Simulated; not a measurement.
# AlP: what strain does to the gap

AlP, cubic, space group F4̄3m (No. 216), with a = 5.478 Å. The crystal was stretched or squeezed along [110] and left free in the directions perpendicular to that; bands by the unnamed code with r²SCAN. The gap is that between the band edges, searched over the whole zone.

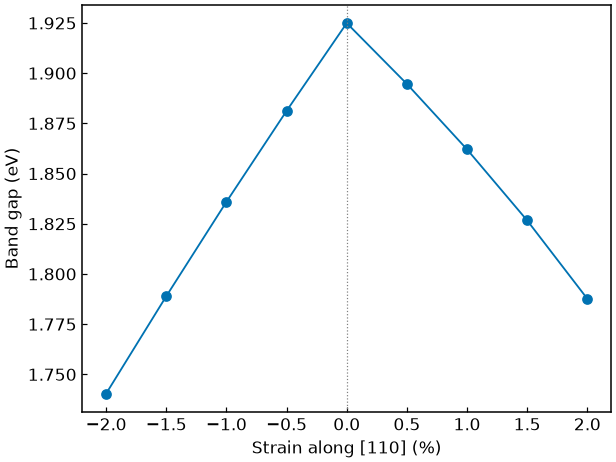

The gap is widest in the unstrained crystal, 1.92 eV, and narrows whichever way it is strained, by about 87 meV per percent of compression and 61 meV per percent of stretching at first. Band edges that are degenerate in the cubic crystal split under strain of either sign, which is why the gap has a peak at rest. r²SCAN as a rule gives gaps that are too small; their change with strain is more reliable.

Values given without a source come from calculations.

Wall times in the study that this comes from, which may hold more runs than are used here (unnamed code, r2SCAN, AlP, 2 atoms, cutoff 500 eV), all on 4 threads of Intel Xeon Platinum 8375C at 2.90GHz (Ice Lake), shared host:

| run | k-mesh | dense mesh | runs | wall time |
| --- | --- | --- | --- | --- |
| SCF | 6×6×6 | – | 1 | 0.58 s |
| cell relaxation | 8×8×8 | – | 2 | 1.4 to 2.7 s each |
| SCF | 8×8×8 | – | 1 | 0.73 s |
| SCF, dense-mesh levels and bands, from a saved state | 8×8×8 | 14×14×14 | 1 | 1.7 s |
| SCF and states at listed k-points, from a saved state | 8×8×8 | – | 11 | 1.4 to 3.1 s each |
| relaxation of atoms | 8×8×8 | – | 12 | 5.9 to 6.5 s each |
| SCF, dense-mesh levels and bands, from a saved state | 8×8×8 | 8×8×8 | 8 | 2.6 to 2.8 s each |

Each time is that of one step. Some steps read the files of earlier runs, which need not all be listed here.
